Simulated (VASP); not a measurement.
# The band structure of ZnS by LDA, PBE and r²SCAN

ZnS in the cubic space group F4̄3m, a = 5.404 Å. The same cell and path were run with LDA, PBE and r²SCAN in VASP. Each set has its zero at its own valence-band top.

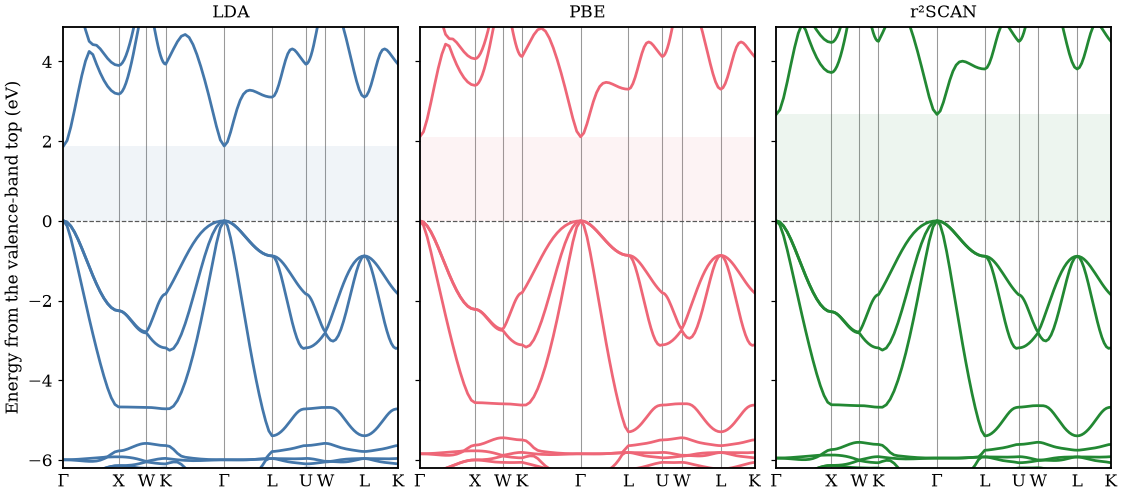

| functional | gap on the path (eV) | smallest vertical gap (eV) | valence top | conduction bottom |
| --- | --- | --- | --- | --- |
| LDA | 1.88 | 1.88 | Γ | Γ |
| PBE | 2.11 | 2.11 | Γ | Γ |
| r²SCAN | 2.67 | 2.67 | Γ | Γ |

r²SCAN gives the widest gap on this path, 2.67 eV, and LDA the narrowest, 1.88 eV: 0.79 eV apart. Both band edges stay at the same points.

Unless a measurement is named, the values are calculated.

Run times and hardware (VASP, SCF and bands, ZnS, 2 atoms, k-mesh 5×5×5, cutoff 400 eV), all on 4 MPI ranks of AMD EPYC 7R43 (Zen 3), shared host:

| level | wall time |
| --- | --- |
| LDA | 21 s |
| PBE | 24 s |
| r2SCAN | 2 min |
